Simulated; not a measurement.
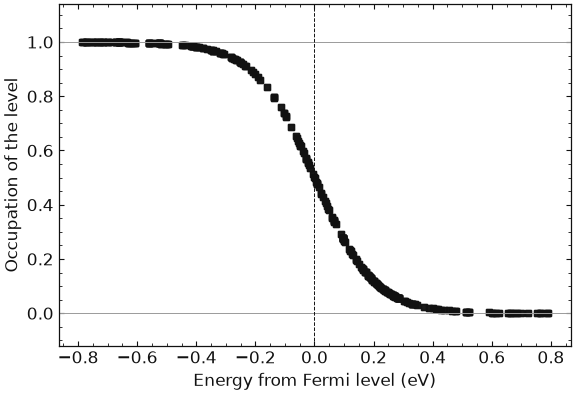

Occupations of the one-electron levels of the k mesh against their energy, from a run on ZnCo₃, space group Fm-3m (No. 225), 8 atoms in the cell, with the program.

Name the smearing function and its width.

Answer. Fermi-Dirac smearing with a width of 0.1 eV. The occupations stay between 0 and 1 and have long exponential tails; the slope at the Fermi level is 1/(4 × width).

Run time: the run behind this (8 atoms in its input) took 47 s of wall time on one thread of Arm Neoverse V1. The host was shared, and the program was a development build.
